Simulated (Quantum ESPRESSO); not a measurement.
# The Ti K absorption edge of TiRu with and without a core hole

TiRu, cubic, space group Pm3̄m (No. 221), a = 3.067 Å. The nearest neighbours of the Ti atom in question are eight Ru at 2.66 Å and six Ti at 3.07 Å. The Ti K edge was computed with LDA in Quantum ESPRESSO's XSpectra, from dipole transitions into the empty bands. The lines are broadened by a Lorentzian of 0.47 eV half width that widens to 1.75 eV at 25 eV.

Both curves are for the same site and scaled to the same mean over the first 20 eV, so a change of the whole doesn't show. Each counts energy from its own Fermi level.

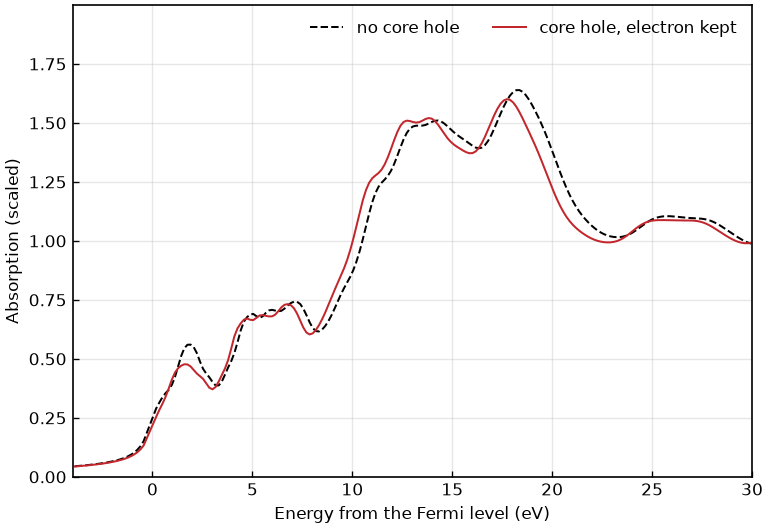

Point by point the curves differ by up to 10 % of the greatest height. A strong maximum moves from 14.2 to 13.8 eV. Quadrupole transitions into the 3d states, which add to the pre-edge, are left out. With holes 6.1 Å apart the shape may not be converged with the size of the cell.

Measured cost of the runs behind these results (LDA, TiRu, cutoff 52 Ry), all on 4 MPI ranks of Arm Neoverse V1, shared host:

| program | run | atoms | k-mesh | core hole | wall time |
| --- | --- | --- | --- | --- | --- |
| Quantum ESPRESSO's pw.x | SCF | 2 | 9×9×9 | – | 5 s |
| Quantum ESPRESSO's xspectra.x | absorption spectrum | 2 | 8×8×8 | – | 18 s |
| Quantum ESPRESSO's pw.x | SCF | 16 | 4×4×4 | XCH | 3 min |
| Quantum ESPRESSO's xspectra.x | absorption spectrum | 16 | 4×4×4 | XCH | 2.3 min |

Each time is that of one step. Some steps read the files of earlier runs, which need not all be listed here.

[This study's Quantum ESPRESSO runs used version 7.5.]
